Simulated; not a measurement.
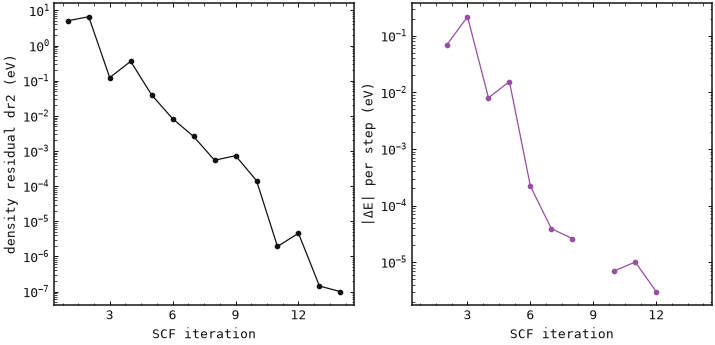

The plot shows the SCF iterations of a calculation: density residual dr2, step-to-step change of the Harris–Foulkes energy. Energy differences below 3 × 10⁻⁶ eV aren't drawn. The starting density is a sum of atomic densities corrected by a trained network.

Cu₄F (slab, 5 atoms in the cell), run with an electronic-structure code.

```
crystal:
  lattice:
    - [2.5196845176, 0.0, 0.0]
    - [-1.2598422588, 2.1821108017, 0.0]
    - [0.0, 0.0, 25.1719413808]
  atoms:
    - { symbol: Cu, position: [0.6666666667, 0.3333333333, 0.3376775701] }
    - { symbol: Cu, position: [0.3333333333, 0.6666666667, 0.419408008] }
    - { symbol: Cu, position: [0.0, 0.0, 0.5001010425] }
    - { symbol: Cu, position: [0.6666666667, 0.3333333333, 0.580708543] }
    - { symbol: F, position: [1.3333333333, 0.6666666667, 0.6118938911] }
basis:
  ecutwfc: 420
kpoints:
  mp_grid: { grid: [12, 12, 1] }
hamiltonian:
  xc: pbesol
scf:
  occupations: { method: gaussian, width: 0.1 }
  mixing: { algorithm: msr1, beta: 0.7 }
output:
  forces: true
  eigenvalues: true
  stress: true
efield:
  axis: 3
  dipole_correction: true
  ramp_width: 0.04
```

Launched with:
```bash
dft run input.yaml --threads 2 --pin off --max-ram 5120MiB --backend cpu --events-out ev --progress --plain --runs-dir out
```

> Did the calculation converge?

It converged, after 14 iterations. The residual falls unevenly and jumps up by a factor of two or more twice on the way down. From the first spectrum the program read the system as a metal and chose the LDOS preconditioner.

Timing: the run behind this (5 atoms in its input) needed 5.5 s on 2 threads of Intel Xeon Platinum 8488C (Sapphire Rapids), with a peak memory of 0.48 GiB. The host was shared, and the program was a development build.
